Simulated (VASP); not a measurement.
# Driving VASP from ASE on SnO2 (Cassiterite), part 2 of 3

Do ASE scripts that read SnO2 (Cassiterite) from different structure formats give one answer, and do several routes find one equilibrium volume? All runs use LDA. Left out of this account: 1 further run (self-consistent run: a reference on another mesh). The start is a cell from a database of measured crystal structures.

VASP 6.6.1; LDA; plane waves and PAW (Sn_d, O).

So far. Step 2 (Total energy, forces and stress (LDA, through ASE)): The pressure is 0.32 GPa and the largest force 0.181 eV/Å, so the cell is not at a minimum at these settings. Step 3 (A single point (LDA, through ASE)): The energy lies -0.02 meV an atom from the first script, on another mesh.

**4. Full relaxation (LDA, through ASE)**

The start need not lie at this functional's minimum. ISIF = 3 frees volume, shape and positions, and EDIFFG sets the threshold on forces and stress at which the search stops.

run.py

```python
import numpy as np
from ase.calculators.vasp import Vasp
from ase import Atoms

atoms = Atoms(['Sn', 'Sn', 'O', 'O', 'O', 'O'],
              cell=[[4.738, 0.0, 0.0], [0.0, 4.738, 0.0], [0.0, 0.0, 3.1865]],
              scaled_positions=[[0.0, 0.0, 0.0], [0.5, 0.5, 0.5], [0.3071, 0.3071, 0.0], [0.1929, 0.8071, 0.5], [0.6929, 0.6929, 0.0], [0.8071, 0.1929, 0.5]],
              pbc=True)

calc = Vasp(
    xc='lda',
    pp='LDA',
    prec='Accurate',
    encut=520,
    ediff=1e-06,
    nelm=100,
    ismear=-1,
    sigma=0.05,
    lreal=False,
    algo='Normal',
    nbands=32,
    lorbit=11,
    lwave=False,
    lcharg=False,
    kpar=4,
    ibrion=2,
    nsw=60,
    isif=3,
    ediffg=-0.01,
    pp_version='64',
    setups={'Sn': '_d', 'O': ''},
    kpts=(5, 5, 8),
    gamma=True,
    txt='vasp.out',
)
atoms.calc = calc

print("energy (eV):", round(atoms.get_potential_energy(), 6))
print("Fermi level (eV):", round(calc.get_fermi_level(), 4))
print("forces (eV/A):")
print(np.round(atoms.get_forces(), 4))
print("stress (GPa, Voigt, tension positive):", np.round(atoms.get_stress() * 160.21766, 3))
print("cell (A, degrees):", np.round(atoms.cell.cellpar(), 4))
print("volume (A^3):", round(atoms.get_volume(), 4))
print("positions:")
print(np.round(atoms.get_scaled_positions(), 5))
```

PAW data sets: Sn_d and O (LDA family, release 64).

On the command line:

```sh
$ export ASE_VASP_COMMAND="mpirun -np 4 vasp_std"
$ python run.py
```

Output:

```text
energy (eV): -42.281578
Fermi level (eV): 6.4508
forces (eV/A):
[[ 0.      0.     -0.    ]
 [ 0.      0.     -0.    ]
 [ 0.0038  0.0038  0.    ]
 [-0.0038  0.0038  0.    ]
 [-0.0038 -0.0038 -0.    ]
 [ 0.0038 -0.0038 -0.    ]]
stress (GPa, Voigt, tension positive): [ 0.042  0.042 -0.05  -0.    -0.    -0.   ]
cell (A, degrees): [ 4.7298  4.7298  3.196  90.     90.     90.    ]
volume (A^3): 71.4963
positions:
[[0.      0.      0.     ]
 [0.5     0.5     0.5    ]
 [0.30601 0.30601 0.     ]
 [0.19399 0.80601 0.5    ]
 [0.69399 0.69399 0.     ]
 [0.80601 0.19399 0.5    ]]
```

Run time: 21 s. Hardware: 4 MPI ranks of Intel Xeon 6975P-C (Granite Rapids), shared host; peak memory 0.72 GiB.

ASE turned this into the INCAR:

```
ENCUT = 520.000000
SIGMA = 0.050000
EDIFF = 1.00e-06
EDIFFG = -1.00e-02
ALGO = Normal
PREC = Accurate
IBRION = 2
ISIF = 3
ISMEAR = -1
KPAR = 4
LORBIT = 11
NBANDS = 32
NELM = 100
NSW = 60
LCHARG = .FALSE.
LWAVE = .FALSE.
LREAL = .FALSE.
```

The KPOINTS that ASE wrote:

```
KPOINTS created by Atomic Simulation Environment
0
Gamma
5 5 8
0 0 0
```

VASP's own log, vasp.out:

```text
[... set-up lines as in an earlier step ...]
 entering main loop
       N       E                     dE             d eps       ncg     rms          rms(c)
[... 14 cycles as in an earlier step ...]
   1 F= -.42277906E+02 E0= -.42277906E+02  d E =-.422779E+02
 curvature:   0.00 expect dE= 0.000E+00 dE for cont linesearch  0.000E+00
 trial: gam= 0.00000 g(F)=  0.631E-02 g(S)=  0.305E-02 ort = 0.000E+00 (trialstep = 0.100E+01)
 search vector abs. value=  0.936E-02
 bond charge predicted
       N       E                     dE             d eps       ncg     rms          rms(c)
DAV:   1    -0.422851897232E+02   -0.72835E-02   -0.22477E+00  1920   0.114E+01    0.690E-01
DAV:   2    -0.422844908612E+02    0.69886E-03   -0.91383E-02  2368   0.246E+00    0.348E-01
DAV:   3    -0.422807666035E+02    0.37243E-02   -0.69489E-03  2432   0.105E+00    0.108E-01
DAV:   4    -0.422805615591E+02    0.20504E-03   -0.17416E-03  2920   0.386E-01    0.319E-02
DAV:   5    -0.422805514525E+02    0.10107E-04   -0.12987E-04  2544   0.926E-02    0.139E-02
DAV:   6    -0.422805490255E+02    0.24270E-05   -0.11027E-05  2760   0.409E-02    0.472E-03
DAV:   7    -0.422805488764E+02    0.14914E-06   -0.16416E-06  1568   0.130E-02
   2 F= -.42280549E+02 E0= -.42280549E+02  d E =-.264254E-02
[...]
3 F= -.42281150E+02 E0= -.42281150E+02  d E =-.324354E-02
[...]
4 F= -.42281323E+02 E0= -.42281323E+02  d E =-.172811E-03
 trial-energy change:   -0.000173  1 .order   -0.000187   -0.001528    0.001154
 step:   0.5279(harm=  0.5352)  dis= 0.00086  next Energy=   -42.281577 (dE=-0.427E-03)
 bond charge predicted
       N       E                     dE             d eps       ncg     rms          rms(c)
DAV:   1    -0.422836555707E+02   -0.23327E-02   -0.76132E-02  2504   0.379E+00    0.305E-01
DAV:   2    -0.422819792848E+02    0.16763E-02   -0.51986E-03  2752   0.840E-01    0.113E-01
DAV:   3    -0.422816169225E+02    0.36236E-03   -0.82053E-04  2808   0.602E-01    0.312E-02
DAV:   4    -0.422815786873E+02    0.38235E-04   -0.14229E-04  3000   0.234E-01    0.882E-03
DAV:   5    -0.422815786808E+02    0.64465E-08   -0.39187E-05  2360   0.503E-02    0.363E-03
DAV:   6    -0.422815776810E+02    0.99983E-06   -0.14157E-06  1424   0.123E-02
   5 F= -.42281578E+02 E0= -.42281578E+02  d E =-.427798E-03
 curvature:  -0.31 expect dE=-0.478E-05 dE for cont linesearch -0.704E-07
 trial: gam=-0.00901 g(F)=  0.564E-05 g(S)=  0.960E-05 ort = 0.207E-04 (trialstep = 0.857E+00)
 search vector abs. value=  0.150E-04
 reached required accuracy - stopping structural energy minimisation
```

Parts of OUTCAR (step 4):

```text
 Found     30 irreducible k-points:

   NELECT =      52.0000    total number of electrons

 E-fermi :   6.4508

 k-point     1 :       0.0000    0.0000    0.0000
  band No.  band energies     occupation
    ...
     22       4.5949      2.00000
     23       4.5949      2.00000
     24       5.0719      2.00000
     25       5.0719      2.00000
     26       5.8768      1.99998
     27       7.0134      0.00003
     28      11.7931      0.00000
     29      11.9238      0.00000
     30      11.9238      0.00000
     31      15.9639      0.00000
    ...

 k-point     2 :       0.2000    0.0000    0.0000
  band No.  band energies     occupation
    ...
     22       4.3490      2.00000
     23       4.6046      2.00000
     24       4.6248      2.00000
     25       5.1003      2.00000
     26       5.6741      2.00000
     27       7.9487      0.00000
     28      11.5042      0.00000
     29      12.0966      0.00000
     30      12.2503      0.00000
     31      16.3445      0.00000
    ...

  Total       -0.0185305     -0.0185305      0.0225269      0.0000000      0.0000000      0.0000000
  in kB       -0.4152553     -0.4152553      0.5048118      0.0000000      0.0000000      0.0000000
  external PRESSURE =      -0.1085663 kB  Pullay stress =       0.0000000 kB

  energy-cutoff  :      520.00
  volume of cell :       71.50
      direct lattice vectors                 reciprocal lattice vectors
     4.729755207 -0.000000000  0.000000000     0.211427433  0.000000000  0.000000000
    -0.000000000  4.729755207  0.000000000     0.000000000  0.211427433  0.000000000
     0.000000000  0.000000000  3.195994035     0.000000000  0.000000000  0.312891698

 POSITION                                       TOTAL-FORCE (eV/Angst)
 -----------------------------------------------------------------------------------
     -0.00000      0.00000      0.00000         0.000000      0.000000     -0.000000
      2.36488      2.36488      1.59800         0.000000      0.000000     -0.000000
      1.44736      1.44736      0.00000         0.003823      0.003823      0.000000
      0.91752      3.81224      1.59800        -0.003823      0.003823      0.000000
      3.28240      3.28240      0.00000        -0.003823     -0.003823     -0.000000
      3.81224      0.91752      1.59800         0.003823     -0.003823     -0.000000
 -----------------------------------------------------------------------------------
    total drift:                                0.000000      0.000000      0.000000

  FREE ENERGIE OF THE ION-ELECTRON SYSTEM (eV)
  ---------------------------------------------------
  free  energy   TOTEN  =       -42.2815776810 eV

  energy  without entropy=      -42.2815775156  energy(sigma->0) =      -42.28157760

 reached required accuracy - stopping structural energy minimisation

 total charge
# of ion       s       p       d       tot
------------------------------------------
    1        0.894   1.124  10.389  12.407
    2        0.894   1.124  10.389  12.407
    3        1.549   3.493   0.000   5.042
    4        1.549   3.493   0.000   5.042
    5        1.549   3.493   0.000   5.042
    6        1.549   3.493   0.000   5.042
--------------------------------------------------
tot          7.984  16.222  20.777  44.983

[... 8 parts as in an earlier step ...]

[... 5 further parts left out ...]
```

The run keeps the 16 symmetry operations of its start, so it cannot find a distortion of lower symmetry.

Relaxation path:

| step | energy less that of the first step (eV) | largest force (eV/Å) | pressure (GPa) | volume (Å³) |
| --- | --- | --- | --- | --- |
| 1 | 0.0000 | 0.1808 | 0.32 | 71.53 |
| 2 | -0.0026 | 0.0542 | -0.92 | 71.78 |
| 3 | -0.0032 | 0.0166 | -0.56 | 71.70 |
| 4 | -0.0034 | 0.0228 | 0.42 | 71.33 |
| 5 | -0.0037 | 0.0054 | -0.01 | 71.50 |

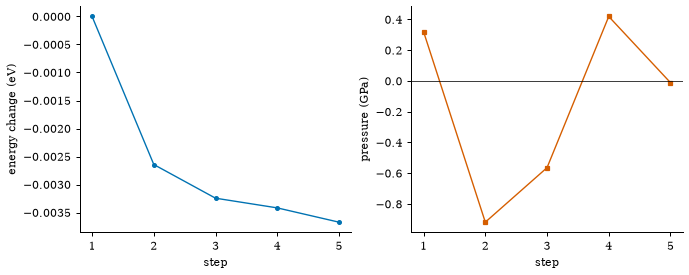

Energy and pressure along the relaxation.

| conventional cell, symmetrised | before | after | change |
| --- | --- | --- | --- |
| a (Å) | 4.738 | 4.730 | -0.2 % |
| b (Å) | 4.738 | 4.730 | -0.2 % |
| c (Å) | 3.187 | 3.196 | +0.3 % |
| volume (Å³/atom) | 11.92 | 11.92 | -0.1 % |

The relaxed structure:

```cif
data_structure
_symmetry_space_group_name_H-M 'P 1'
_symmetry_Int_Tables_number 1
_cell_length_a 4.7298
_cell_length_b 4.7298
_cell_length_c 3.1960
_cell_angle_alpha 90.000
_cell_angle_beta 90.000
_cell_angle_gamma 90.000
_cell_volume 71.50
loop_
_atom_site_label
_atom_site_type_symbol
_atom_site_fract_x
_atom_site_fract_y
_atom_site_fract_z
_atom_site_occupancy
Sn1 Sn 0.00000 0.00000 0.00000 1
Sn2 Sn 0.50000 0.50000 0.50000 1
O3 O 0.30601 0.30601 0.00000 1
O4 O 0.19399 0.80601 0.50000 1
O5 O 0.69399 0.69399 0.00000 1
O6 O 0.80601 0.19399 0.50000 1
```

Numbers from this step:

```
irreducible k-points            : 30
Fermi energy                    : 6.451 eV
pressure                        : -0.01086 GPa
SCF cycles over all ionic steps : 40
gap on the k-mesh               : 1.137 eV
least direct gap on the k-mesh  : 1.137 eV
```

It ends with a largest force of 0.005 eV/Å and a pressure of -0.01 GPa.

**5. Equation of state by an ASE loop (LDA)**

An ASE loop scales the volume and fits the energies, which gives the bulk modulus from energies alone.

run.py

```python
import numpy as np
from ase.calculators.vasp import Vasp
from ase.io import read
from ase.eos import EquationOfState
from ase.units import GPa

atoms = read('structure.vasp')

calc = Vasp(
    xc='lda',
    pp='LDA',
    prec='Accurate',
    encut=520,
    ediff=1e-06,
    nelm=100,
    ismear=-1,
    sigma=0.05,
    lreal=False,
    algo='Normal',
    nbands=32,
    lorbit=11,
    lwave=False,
    lcharg=False,
    kpar=4,
    isif=2,
    pp_version='64',
    setups={'Sn': '_d', 'O': ''},
    kpts=(5, 5, 8),
    gamma=True,
    txt='vasp.out',
)
atoms.calc = calc

cell, volumes, energies = atoms.get_cell(), [], []
for x in [0.94, 0.96, 0.98, 1.0, 1.02, 1.04, 1.06]:
    atoms.set_cell(cell * x ** (1 / 3), scale_atoms=True)
    volumes.append(atoms.get_volume())
    energies.append(atoms.get_potential_energy())
    print(f"{x:.2f}  V = {volumes[-1]:.4f} A^3  E = {energies[-1]:.6f} eV")
v0, e0, b0 = EquationOfState(volumes, energies, eos="birchmurnaghan").fit()
print(f"V0 = {v0:.4f} A^3  E0 = {e0:.6f} eV  B0 = {b0 / GPa:.2f} GPa")
```

structure.vasp

```
SnO2
1.0
    4.7380000000      0.0000000000      0.0000000000
    0.0000000000      4.7380000000      0.0000000000
    0.0000000000      0.0000000000      3.1865000000
Sn O
2 4
Direct
    0.0000000000      0.0000000000      0.0000000000
    0.5000000000      0.5000000000      0.5000000000
    0.3071000000      0.3071000000      0.0000000000
    0.1929000000      0.8071000000      0.5000000000
    0.6929000000      0.6929000000      0.0000000000
    0.8071000000      0.1929000000      0.5000000000
```

Output:

```text
0.94  V = 67.2406 A^3  E = -42.066453 eV
0.96  V = 68.6713 A^3  E = -42.184018 eV
0.98  V = 70.1020 A^3  E = -42.252702 eV
1.00  V = 71.5326 A^3  E = -42.277906 eV
1.02  V = 72.9633 A^3  E = -42.264249 eV
1.04  V = 74.3939 A^3  E = -42.216104 eV
1.06  V = 75.8246 A^3  E = -42.137149 eV
V0 = 71.7199 A^3  E0 = -42.278207 eV  B0 = 214.19 GPa
```

Run time: 56 s. Hardware: 4 MPI ranks; peak memory 0.71 GiB.

ASE turned this into the INCAR:

```
ENCUT = 520.000000
SIGMA = 0.050000
EDIFF = 1.00e-06
ALGO = Normal
PREC = Accurate
ISIF = 2
ISMEAR = -1
KPAR = 4
LORBIT = 11
NBANDS = 32
NELM = 100
LCHARG = .FALSE.
LWAVE = .FALSE.
LREAL = .FALSE.
```

ASE turned this into the KPOINTS:

```
KPOINTS created by Atomic Simulation Environment
0
Gamma
5 5 8
0 0 0
```

VASP's own log, vasp.out (the last of its runs):

```text
[banner, memory and clock lines left out]
running    4 mpi-ranks, on    1 nodes
 distrk:  each k-point on    1 cores,    4 groups
 distr:  one band on    1 cores,    1 groups

 POSCAR found type information on POSCAR SnO
 POSCAR found :  2 types and       6 ions
 LDA part: xc-table for (Slater(with rela. corr.)+CA(PZ))
 , standard interpolation
 POSCAR, INCAR and KPOINTS ok, starting setup
 FFT: planning ... GRIDC
 FFT: planning ... GRID_SOFT
 FFT: planning ... GRID
 WAVECAR not read
 WARNING: random wavefunctions but no delay for mixing, default for NELMDL
 entering main loop
       N       E                     dE             d eps       ncg     rms          rms(c)
DAV:   1     0.625435047339E+03    0.62544E+03   -0.26351E+04  2080   0.250E+03
DAV:   2     0.449793411715E+02   -0.58046E+03   -0.55639E+03  2200   0.655E+02
DAV:   3    -0.436129805426E+02   -0.88592E+02   -0.87485E+02  2200   0.216E+02
DAV:   4    -0.480048092283E+02   -0.43918E+01   -0.43716E+01  2296   0.533E+01
DAV:   5    -0.481465378521E+02   -0.14173E+00   -0.14169E+00  2400   0.973E+00    0.152E+01
DAV:   6    -0.422234359602E+02    0.59231E+01   -0.22349E+01  3104   0.709E+01    0.591E+00
DAV:   7    -0.422330085257E+02   -0.95726E-02   -0.19980E+00  2216   0.840E+00    0.315E+00
DAV:   8    -0.421541926218E+02    0.78816E-01   -0.32256E-01  2824   0.465E+00    0.758E-01
DAV:   9    -0.421368770648E+02    0.17316E-01   -0.62818E-02  2848   0.332E+00    0.118E-01
DAV:  10    -0.421371852980E+02   -0.30823E-03   -0.50549E-03  2816   0.643E-01    0.622E-02
DAV:  11    -0.421371728652E+02    0.12433E-04   -0.31765E-04  3096   0.216E-01    0.278E-02
DAV:  12    -0.421371744196E+02   -0.15544E-05   -0.21556E-05  2232   0.344E-02    0.192E-02
DAV:  13    -0.421371716352E+02    0.27844E-05   -0.13138E-05  2584   0.375E-02    0.114E-03
DAV:  14    -0.421371717162E+02   -0.81001E-07   -0.83072E-07  1464   0.680E-03
   1 F= -.42137172E+02 E0= -.42137149E+02  d E =-.451580E-04
```

From OUTCAR (step 5):

```text
   ENCUT  =  520.0 eV  38.22 Ry    6.18 a.u.   8.98  8.98  6.04*2*pi/ulx,y,z

   NELECT =      52.0000    total number of electrons

 E-fermi :   5.4551

 k-point     1 :       0.0000    0.0000    0.0000
  band No.  band energies     occupation
    ...
     22       3.8916      2.00000
     23       3.8916      2.00000
     24       4.4340      2.00000
     25       4.4340      2.00000
     26       5.1909      1.98990
     27       5.7039      0.01370
     28      10.5777      0.00000
     29      10.9658      0.00000
     30      10.9658      0.00000
     31      14.9663      0.00000
    ...

  Total       -4.7208322     -4.7208322     -5.6639787      0.0000000      0.0000000      0.0000000
  in kB      -99.7514572    -99.7514572   -119.6801971      0.0000000      0.0000000      0.0000000
  external PRESSURE =    -106.3943705 kB  Pullay stress =       0.0000000 kB

 POSITION                                       TOTAL-FORCE (eV/Angst)
 -----------------------------------------------------------------------------------
      0.00000      0.00000      0.00000         0.000000     -0.000000      0.000000
      2.41546      2.41546      1.62450         0.000000     -0.000000      0.000000
      1.48358      1.48358      0.00000         0.029948      0.029948     -0.000000
      0.93189      3.89904      1.62450        -0.029948      0.029948      0.000000
      3.34735      3.34735      0.00000        -0.029948     -0.029948      0.000000
      3.89904      0.93189      1.62450         0.029948     -0.029948      0.000000
 -----------------------------------------------------------------------------------
    total drift:                               -0.000000      0.000000      0.000000

  FREE ENERGIE OF THE ION-ELECTRON SYSTEM (eV)
  ---------------------------------------------------
  free  energy   TOTEN  =       -42.1371717162 eV

  energy  without entropy=      -42.1371265581  energy(sigma->0) =      -42.13714914

[... 5 parts as in an earlier step ...]

[... 11 further parts left out ...]
```

Numbers from this step:

```
bulk modulus                  : 214.2 GPa
equilibrium volume of the fit : 11.95 Å³/atom
```

The fitted volume lies +0.31 % from the relaxed one.

(Continued in part 3 of 3.)

[Lines on the potential files, build, host, timing and source positions are cut from VASP's logs without a mark.]

[Logs are printed without paths, hosts, clocks, repeated set-up lines and the standing remarks that a program may print on its own settings, such as how far it seeks lower states.]

[Hosts, paths, dates, database ids (printed as entryN), source tags and the programs' standing remarks are cut or masked in the printed files.]

[A measured line is paired with the nearest computed mode of its activity, which favours agreement.]

[In band tables of VASP the shares of atoms and orbitals are scaled to a sum of 1 inside the atoms' spheres.]
